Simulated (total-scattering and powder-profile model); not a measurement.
# Ag₃AuS₂: how vibrations blur the distances

Ag₃AuS₂ in the trigonal space group R3̄m; a = 7.911 Å and c = 8.426 Å (computed by DFT). G(r) was computed for neutrons from the same positions with three strengths of thermal motion, and cut at Q = 30 Å⁻¹.

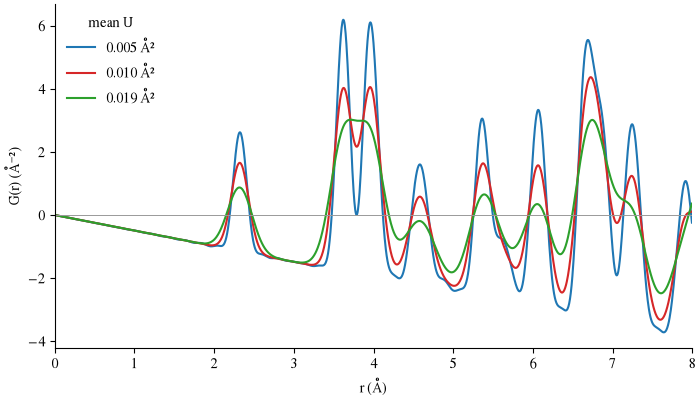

The highest peak shown, at 3.62 Å, sinks from 6.2 to 3.0 Å⁻² as the mean square displacement of the atoms (along one direction) goes from 0.005 to 0.019 Å². A pair's distance spreads by the displacements of both atoms, so its peak has the variance Uᵢ + Uⱼ; the number of pairs, and with it the area, stays. The model lets near neighbours move partly together, which keeps the first peaks sharper than the far ones. The run says nothing on whether this crystal structure is the stable one.
